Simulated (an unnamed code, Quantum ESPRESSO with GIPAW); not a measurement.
# LaF3: which site gives which 19F line?

The values are calculated: DFT, PBE, plane-wave PAW (pslibrary 1.0.0 recipes), scalar-relativistic, GIPAW shieldings (Quantum ESPRESSO with GIPAW, a patched development version). Shieldings are without the macroscopic shape term, which is common to all sites.

```cif
data_structure
_symmetry_space_group_name_H-M 'P 1'
_symmetry_Int_Tables_number 1
_cell_length_a 4.2324
_cell_length_b 4.2324
_cell_length_c 4.2324
_cell_angle_alpha 127.121
_cell_angle_beta 127.121
_cell_angle_gamma 78.053
_cell_volume 46.71
loop_
_atom_site_label
_atom_site_type_symbol
_atom_site_fract_x
_atom_site_fract_y
_atom_site_fract_z
_atom_site_occupancy
La1 La 0.00000 0.00000 0.00000 1
F2 F 0.50000 0.50000 0.00000 1
F3 F 0.75000 0.25000 0.50000 1
F4 F 0.25000 0.75000 0.50000 1
```

The cell is an entry of the Crystallography Open Database; it need not be the form that is stable at ambient conditions. The coordinates shown are those after relaxation (atoms relaxed).

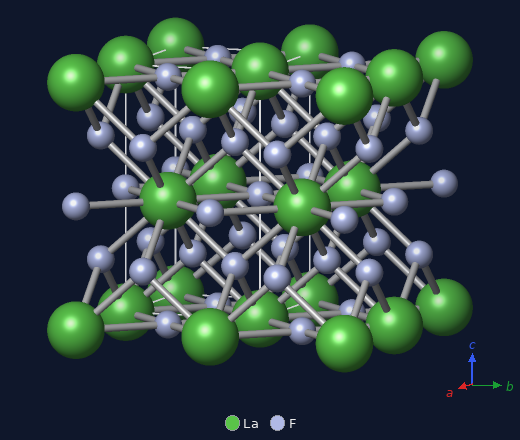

The structure (lanthanum green, fluorine light blue). 2×2×1 conventional cells are drawn. Some periodic images of atoms are drawn too.

The F sites:

```
site  atom no.  atoms in cell  site symmetry  surroundings  bonds (Å)
F(1)         2              1          4/mmm  bound to La4      2.665
F(2)         3              2           -4m2  bound to La4      2.501
```

The lines to be assigned:

```
line  σ_iso (ppm)  relative area  span (ppm)   skew
   A         80.8              1       122.9  -1.00
   B         47.2              2       115.1   1.00
```

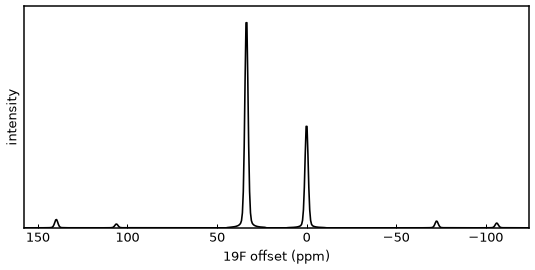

Simulated spectrum: 19F MAS at 60 kHz, 14.1 T (565.1 MHz), lines broadened by 2 ppm; the axis counts ppm from the isotropic position of the most shielded site, as −Δσ; rigid lattice, with dipolar and J couplings left out. Lines over 1.5 % of the strongest (ppm: area): 139.7: 0.04, 106.2: 0.02, 33.6: 1.00, 0.0: 0.49, -72.6: 0.03, -106.2: 0.02.

**Question.** Which site gives which line?

A: A is F(1) (bound to La4); B is F(2) (bound to La4). The areas settle A and B, whose multiplicities are unique.

Measured cost of this study's runs, whether or not they are used above (PBE, LaF3, 4 atoms, k-mesh 6×6×6, cutoff 85 Ry), all on 2 MPI ranks of AMD EPYC 9R45 (Zen 5), shared host:

| program | run | wall time |
| --- | --- | --- |
| Quantum ESPRESSO's pw.x | SCF | 40 s |
| Quantum ESPRESSO's gipaw.x | NMR shieldings | 4.9 min |

Each time is that of one step. Some steps read the files of earlier runs, which need not all be listed here.

[Banner, clock, file and message-heading lines were taken out of the pw.x and gipaw.x logs.]

[Logs are printed without paths, hosts, clocks, repeated set-up lines and the standing remarks that a program may print on its own settings, such as how far it seeks lower states.]

[Hosts, paths, dates, database ids (printed as entryN), source tags and the programs' standing remarks are cut or masked in the printed files.]

[This study's Quantum ESPRESSO runs used a patched development version (8.0dev).]
